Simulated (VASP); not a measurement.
# Band-edge properties of Ta2PdSe6

Wanted: where the band edges of Ta2PdSe6 lie, how heavy the carriers are and how strain moves the gap. The start is a computed cell from the Materials Project.

Program: VASP 6.6.1. Level of theory: LDA; plane waves and PAW (Ta_pv, Pd, Se), in the first sound run; inputs show where later runs differ. Results are calculated unless marked as measured.

## (1) Set-up

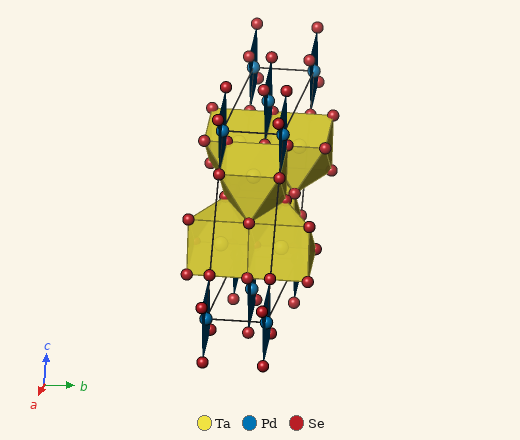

The starting structure, seen slightly off an axis (tantalum yellow, palladium blue, selenium red). This picture shows the conventional cell, with its axes. Some periodic images of atoms are drawn too.

## (2) Relaxation of the atoms

The cell is kept as given; the atoms are relaxed first, so that no residual force shifts the band edges.

The input, INCAR:

```
SYSTEM = Ta2PdSe6
PREC = Accurate
ENCUT = 400
EDIFF = 1E-06
NELM = 100
ISMEAR = 0
SIGMA = 0.02
LREAL = .FALSE.
ALGO = Normal
GGA = CA
NBANDS = 43
LORBIT = 11
LWAVE = .FALSE.
LCHARG = .FALSE.
KPAR = 8
IBRION = 2
NSW = 40
ISIF = 2
EDIFFG = -0.005
```

The input, POSCAR:

```
Ta2PdSe6
1.0
    6.5689680000     -1.6998340000      0.0000000000
    6.5689680000      1.6998340000      0.0000000000
   -5.0943160000      0.0000000000      9.4678490000
Ta Pd Se
2 1 6
Direct
    0.6808220000      0.6808220000      0.2918740000
    0.3191780000      0.3191780000      0.7081260000
    0.0000000000      0.0000000000      0.0000000000
    0.2128580000      0.2128580000      0.1295010000
    0.7871420000      0.7871420000      0.8704990000
    0.6629060000      0.6629060000      0.5365250000
    0.0129370000      0.0129370000      0.2363030000
    0.9870630000      0.9870630000      0.7636970000
    0.3370940000      0.3370940000      0.4634750000
```

The input, KPOINTS:

```
Automatic mesh
0
Gamma
8 8 4
0 0 0
```

The projector-augmented-wave data sets are Ta_pv, Pd and Se (LDA family, release 64).

Started as:

```sh
mpirun -np 8 vasp_std
```

What it wrote:

```text
[banner, memory and clock lines left out]
running    8 mpi-ranks, on    1 nodes
 distrk:  each k-point on    1 cores,    8 groups
 distr:  one band on    1 cores,    1 groups

 POSCAR found type information on POSCAR TaPdSe
 POSCAR found :  3 types and       9 ions
|                                                                             |
|           W    W    AA    RRRRR   N    N  II  N    N   GGGG   !!!           |
|           W    W   A  A   R    R  NN   N  II  NN   N  G    G  !!!           |
|           W    W  A    A  R    R  N N  N  II  N N  N  G       !!!           |
|           W WW W  AAAAAA  RRRRR   N  N N  II  N  N N  G  GGG   !            |
|           WW  WW  A    A  R   R   N   NN  II  N   NN  G    G                |
|           W    W  A    A  R    R  N    N  II  N    N   GGGG   !!!           |
|                                                                             |
|     For optimal performance we recommend to set                             |
|       NCORE = 2 up to number-of-cores-per-socket                            |
|     NCORE specifies how many cores store one orbital (NPAR=cpu/NCORE).      |
|     This setting can greatly improve the performance of VASP for DFT.       |
|     The default, NCORE=1 might be grossly inefficient on modern             |
|     multi-core architectures or massively parallel machines. Do your        |
|     Unfortunately you need to use the default for GW and RPA                |
|     calculations (for HF NCORE is supported but not extensively tested      |
|     yet).                                                                   |
|                                                                             |

 LDA part: xc-table for (Slater(with rela. corr.)+CA(PZ))
 , standard interpolation
 POSCAR, INCAR and KPOINTS ok, starting setup
 FFT: planning ... GRIDC
 FFT: planning ... GRID_SOFT
 FFT: planning ... GRID
 WAVECAR not read
 entering main loop
       N       E                     dE             d eps       ncg     rms          rms(c)
DAV:   1     0.414832458041E+03    0.41483E+03   -0.27980E+04  7340   0.115E+03
DAV:   2    -0.359080349180E+02   -0.45074E+03   -0.43703E+03  8142   0.281E+02
DAV:   3    -0.657546681368E+02   -0.29847E+02   -0.29273E+02  7980   0.679E+01
DAV:   4    -0.664944363082E+02   -0.73977E+00   -0.73378E+00  8592   0.109E+01
DAV:   5    -0.665128827201E+02   -0.18446E-01   -0.18411E-01  8394   0.163E+00    0.232E+01
DAV:   6    -0.638398110407E+02    0.26731E+01   -0.17464E+01  8504   0.201E+01    0.112E+01
DAV:   7    -0.633387141470E+02    0.50110E+00   -0.50252E+00  8293   0.110E+01    0.624E+00
DAV:   8    -0.631680274431E+02    0.17069E+00   -0.54121E-01  8370   0.413E+00    0.104E+00
DAV:   9    -0.631612002819E+02    0.68272E-02   -0.77328E-02  9098   0.108E+00    0.402E-01
DAV:  10    -0.631601286342E+02    0.10716E-02   -0.96020E-03  8426   0.516E-01    0.190E-01
DAV:  11    -0.631599706521E+02    0.15798E-03   -0.23632E-03  7986   0.364E-01    0.970E-02
DAV:  12    -0.631599104341E+02    0.60218E-04   -0.36090E-04  8199   0.147E-01    0.548E-02
DAV:  13    -0.631599166850E+02   -0.62509E-05   -0.71085E-05  8086   0.383E-02    0.232E-02
DAV:  14    -0.631599131035E+02    0.35815E-05   -0.22054E-05  8679   0.262E-02    0.971E-03
DAV:  15    -0.631599131570E+02   -0.53436E-07   -0.26574E-06  5563   0.934E-03
   1 F= -.63159913E+02 E0= -.63159489E+02  d E =-.631599E+02
 curvature:   0.00 expect dE= 0.000E+00 dE for cont linesearch  0.000E+00
 trial: gam= 0.00000 g(F)=  0.309E-01 g(S)=  0.000E+00 ort = 0.000E+00 (trialstep = 0.100E+01)
 search vector abs. value=  0.309E-01
 bond charge predicted
       N       E                     dE             d eps       ncg     rms          rms(c)
DAV:   1    -0.631670503343E+02   -0.71372E-02   -0.20860E+00  6708   0.708E+00    0.690E-01
DAV:   2    -0.631800982551E+02   -0.13048E-01   -0.15832E-01  6961   0.200E+00    0.301E-01
DAV:   3    -0.631799638560E+02    0.13440E-03   -0.37123E-03  8346   0.484E-01    0.193E-01
DAV:   4    -0.631798905995E+02    0.73256E-04   -0.60439E-04  7728   0.220E-01    0.115E-01
DAV:   5    -0.631798588417E+02    0.31758E-04   -0.22929E-04  7834   0.103E-01    0.148E-02
DAV:   6    -0.631798559225E+02    0.29192E-05   -0.33175E-05  8057   0.265E-02    0.110E-02
DAV:   7    -0.631798550938E+02    0.82869E-06   -0.29388E-06  6362   0.920E-03
   2 F= -.63179855E+02 E0= -.63179461E+02  d E =-.199419E-01
[... from here on, the cycles between the ionic steps are left out ...]
   3 F= -.63181537E+02 E0= -.63181156E+02  d E =-.216242E-01
   4 F= -.63185399E+02 E0= -.63185027E+02  d E =-.386206E-02
   5 F= -.63185975E+02 E0= -.63185613E+02  d E =-.443785E-02
   6 F= -.63187411E+02 E0= -.63187051E+02  d E =-.143628E-02
   7 F= -.63188381E+02 E0= -.63188022E+02  d E =-.240571E-02
   8 F= -.63189187E+02 E0= -.63188822E+02  d E =-.806480E-03
   9 F= -.63189262E+02 E0= -.63188893E+02  d E =-.881131E-03
  10 F= -.63189819E+02 E0= -.63189452E+02  d E =-.557182E-03
  11 F= -.63190000E+02 E0= -.63189638E+02  d E =-.738065E-03
  12 F= -.63190226E+02 E0= -.63189868E+02  d E =-.225515E-03
  13 F= -.63190356E+02 E0= -.63190006E+02  d E =-.355760E-03
  14 F= -.63190395E+02 E0= -.63190044E+02  d E =-.394922E-04
  15 F= -.63190398E+02 E0= -.63190047E+02  d E =-.421675E-04
 curvature:  -1.04 expect dE=-0.246E-04 dE for cont linesearch -0.685E-09
 trial: gam= 0.35217 g(F)=  0.235E-04 g(S)=  0.000E+00 ort = 0.250E-06 (trialstep = 0.165E+01)
 search vector abs. value=  0.355E-04
 bond charge predicted
       N       E                     dE             d eps       ncg     rms          rms(c)
DAV:   1    -0.631903990321E+02   -0.95785E-06   -0.40956E-03  6714   0.252E-01    0.275E-02
DAV:   2    -0.631904191925E+02   -0.20160E-04   -0.23905E-04  7657   0.616E-02    0.107E-02
DAV:   3    -0.631904187855E+02    0.40694E-06   -0.33646E-06  7573   0.888E-03
  16 F= -.63190419E+02 E0= -.63190067E+02  d E =-.207360E-04
 trial-energy change:   -0.000021  1 .order   -0.000021   -0.000039   -0.000002
 step:   1.7504(harm=  1.7504)  dis= 0.00139  next Energy=   -63.190419 (dE=-0.207E-04)
 reached required accuracy - stopping structural energy minimisation
```

It took 7.4 min on 8 MPI ranks of Intel Xeon 6975P-C (Granite Rapids), shared host; peak memory 5.3 GiB.

The logs omit lines about the potential files and the build; timing stands in the text.

Parts of OUTCAR (step 2):

```text
ion  position               nearest neighbor table
   1  0.681  0.681  0.292-   4 2.61   4 2.61   7 2.62   7 2.62   9 2.63   9 2.63   6 2.75   3 3.36
                             3 3.36
   2  0.319  0.319  0.708-   5 2.61   5 2.61   8 2.62   8 2.62   6 2.63   6 2.63   9 2.75   3 3.36
                             3 3.36
   3  0.000  0.000  0.000-   4 2.46   5 2.46   7 2.46   8 2.46   1 3.36   1 3.36   2 3.36   2 3.36

  LATTYP: Found a base centered monoclinic cell.
 ALAT       =    13.1379360000
 B/A-ratio  =     0.2587672828
 C/A-ratio  =     0.8183463708
 COS(beta)  =    -0.4738289351

 Subroutine GETGRP returns: Found  4 space group operations
 (whereof  4 operations were pure point group operations)

The static configuration has the point symmetry C_2h.

 Found     78 irreducible k-points:

   k-points           NKPTS =     78   k-points in BZ     NKDIM =     78   number of bands    NBANDS=     43

   dimension x,y,z NGX =    48 NGY =   48 NGZ =   70
   dimension x,y,z NGXF=    96 NGYF=   96 NGZF=  140

   ENCUT  =  400.0 eV  29.40 Ry    5.42 a.u.  11.07 11.07 17.53*2*pi/ulx,y,z

   NELECT =      68.0000    total number of electrons

 k-points in reciprocal lattice and weights: Automatic mesh
   0.00000000  0.00000000  0.00000000       0.004
   0.12500000  0.00000000 -0.00000000       0.016
   0.25000000  0.00000000 -0.00000000       0.016
   0.37500000  0.00000000 -0.00000000       0.016
   0.50000000  0.00000000 -0.00000000       0.008
   0.12500000  0.12500000 -0.00000000       0.008
   0.25000000  0.12500000 -0.00000000       0.016
   0.37500000  0.12500000 -0.00000000       0.016
   0.50000000  0.12500000 -0.00000000       0.016
[...]
-0.37500000  0.37500000  0.50000000       0.008
   0.50000000  0.50000000  0.50000000       0.004

 average (electrostatic) potential at core
       1 -39.9840       2 -39.9840       3 -77.3027       4 -60.5458       5 -60.5458
       6 -60.4624       7 -60.6471       8 -60.6471       9 -60.4624

 E-fermi :   3.6764

 k-point     1 :       0.0000    0.0000    0.0000
  band No.  band energies     occupation
    ...
     30       2.3145      2.00000
     31       2.5996      2.00000
     32       3.0132      2.00000
     33       3.6526      1.90809
     34       3.6780      0.91008
     35       4.0905      0.00000
     36       5.0160      0.00000
     37       5.3621      0.00000
     38       5.5197      0.00000
     39       6.0861      0.00000
    ...

 k-point     2 :       0.1250    0.0000   -0.0000
  band No.  band energies     occupation
    ...
     30       2.4118      2.00000
     31       2.6307      2.00000
     32       2.7422      2.00000
     33       3.0744      2.00000
     34       3.5181      2.00000
     35       4.3579      0.00000
     36       5.1544      0.00000
     37       5.2220      0.00000
     38       5.8077      0.00000
     39       6.1037      0.00000
    ...

 k-point     3 :       0.2500    0.0000   -0.0000
  band No.  band energies     occupation
    ...
     30       1.9702      2.00000
     31       2.2880      2.00000
     32       2.4143      2.00000
     33       2.7745      2.00000
     34       3.4959      2.00000
     35       4.6805      0.00000
     36       5.3297      0.00000
     37       5.4231      0.00000
     38       5.6883      0.00000
     39       5.8087      0.00000
    ...

  Total       -2.3079452     -5.3840174     -6.0011708      0.0000000      0.0000000     -0.5658204
  in kB      -17.4884408    -40.7973598    -45.4738366      0.0000000      0.0000000     -4.2875010
  external PRESSURE =     -34.5865457 kB  Pullay stress =       0.0000000 kB

  energy-cutoff  :      400.00
  volume of cell :      211.44
      direct lattice vectors                 reciprocal lattice vectors
     6.568968000 -1.699834000  0.000000000     0.076115457 -0.294146370  0.040955046
     6.568968000  1.699834000  0.000000000     0.076115457  0.294146370  0.040955046
    -5.094316000  0.000000000  9.467849000     0.000000000  0.000000000  0.105620611

 POSITION                                       TOTAL-FORCE (eV/Angst)
 -----------------------------------------------------------------------------------
      7.42439      0.00000      2.74153        -0.000043     -0.000000      0.002735
      0.61923      0.00000      6.72632         0.000043     -0.000000     -0.002735
     13.13794      0.00000      0.00000         0.000000      0.000000      0.000000
      2.10875      0.00000      1.23824         0.000132     -0.000000     -0.000071
      5.93487      0.00000      8.22961        -0.000132     -0.000000      0.000071
      6.02970      0.00000      5.09478         0.000526     -0.000000      0.001143
     -1.04801      0.00000      2.21887        -0.001136     -0.000000     -0.002370
      9.09163      0.00000      7.24898         0.001136     -0.000000      0.002370
      2.01392      0.00000      4.37307        -0.000526     -0.000000     -0.001143
 -----------------------------------------------------------------------------------
    total drift:                                0.000000      0.000000      0.000000

  FREE ENERGIE OF THE ION-ELECTRON SYSTEM (eV)
  ---------------------------------------------------
  free  energy   TOTEN  =       -63.1904187855 eV

  energy  without entropy=      -63.1897161270  energy(sigma->0) =      -63.19006746

 reached required accuracy - stopping structural energy minimisation

 total charge
# of ion       s       p       d       tot
------------------------------------------
    1        0.300   6.171   2.314   8.786
    2        0.300   6.171   2.314   8.786
    3        0.469   0.547   8.523   9.539
    4        1.478   2.335   0.054   3.866
    5        1.478   2.335   0.054   3.866
    6        1.477   2.332   0.048   3.857
    7        1.480   2.315   0.053   3.849
    8        1.480   2.315   0.053   3.849
    9        1.477   2.332   0.048   3.857
--------------------------------------------------
tot          9.940  26.854  13.460  50.254

[... 3 further parts left out ...]
```

The run keeps the 4 symmetry operations of its start, so it cannot find a distortion of lower symmetry.

Step by step:

```tsv
step	energy less that of the first step (eV)	largest force (eV/Å)
1	0.0000	0.3168
2	-0.0199	0.2102
3	-0.0216	0.1844
4	-0.0255	0.0790
5	-0.0261	0.0893
6	-0.0275	0.0674
7	-0.0285	0.0703
8	-0.0293	0.0410
9	-0.0293	0.0506
10	-0.0299	0.0392
11	-0.0301	0.0293
12	-0.0303	0.0176
13	-0.0304	0.0178
14	-0.0305	0.0125
15	-0.0305	0.0115
16	-0.0305	0.0027
```

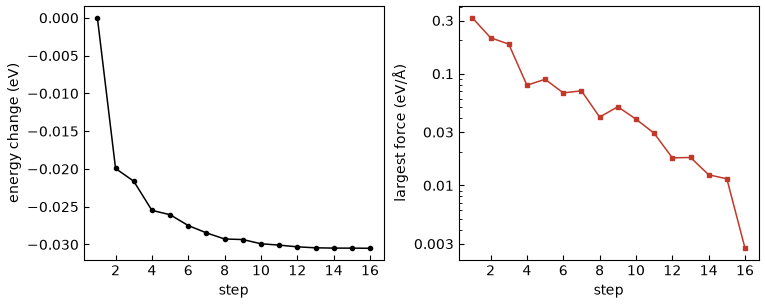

Energy and largest force along the relaxation.

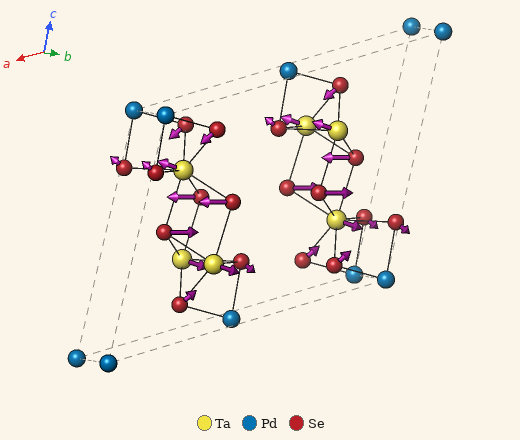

Displacements in the relaxation, exaggerated; the longest in the cell stands for 0.06 Å. Bonds to atoms that aren't drawn are left out. Some periodic images of atoms are drawn too.

The atoms that moved most (Å):

```tsv
atom	dx	dy	dz	length
Se6	0.054	0.000	0.015	0.056
Se9	-0.054	0.000	-0.015	0.056
Ta1	-0.033	0.000	-0.022	0.040
Ta2	0.033	0.000	0.022	0.040
Se5	0.028	0.000	-0.012	0.031
Se4	-0.028	0.000	0.012	0.031
Se7	-0.014	0.000	-0.018	0.023
Se8	0.014	0.000	0.018	0.023
```

The relaxed structure:

```cif
data_structure
_symmetry_space_group_name_H-M 'P 1'
_symmetry_Int_Tables_number 1
_cell_length_a 6.7853
_cell_length_b 6.7853
_cell_length_c 10.7514
_cell_angle_alpha 117.305
_cell_angle_beta 117.305
_cell_angle_gamma 29.016
_cell_volume 211.44
loop_
_atom_site_label
_atom_site_type_symbol
_atom_site_fract_x
_atom_site_fract_y
_atom_site_fract_z
_atom_site_occupancy
Ta1 Ta 0.67739 0.67739 0.28956 1
Ta2 Ta 0.32261 0.32261 0.71044 1
Pd3 Pd 0.00000 0.00000 0.00000 1
Se4 Se 0.21122 0.21122 0.13078 1
Se5 Se 0.78878 0.78878 0.86922 1
Se6 Se 0.66761 0.66761 0.53811 1
Se7 Se 0.01110 0.01110 0.23436 1
Se8 Se 0.98890 0.98890 0.76564 1
Se9 Se 0.33239 0.33239 0.46189 1
```

Numbers from this step:

| Property | Result |
| --- | --- |
| SCF cycles | 95 |
| electrons | 68 |
| bands | 43 |
| irreducible k-points | 78 |
| symmetry operations | 4 |
| free energy (TOTEN) | -63.1904 eV |
| energy at zero smearing | -63.1901 eV |
| Fermi energy | 3.676 eV |
| pressure | -3.459 GPa |
| metallic | yes |

The relaxation ends 3.4 meV an atom lower, with a largest force of 0.0027 eV/Å.

[end of part 1 of 2]

[Lines on the potential files, build, host, timing and source positions are cut from VASP's logs without a mark.]

[Logs are printed without paths, hosts, clocks, repeated set-up lines and the standing remarks that a program may print on its own settings, such as how far it seeks lower states.]

[Hosts, paths, dates, database ids (printed as entryN), source tags and the programs' standing remarks are cut or masked in the printed files.]

[In band tables of VASP the shares of atoms and orbitals are scaled to a sum of 1 inside the atoms' spheres.]
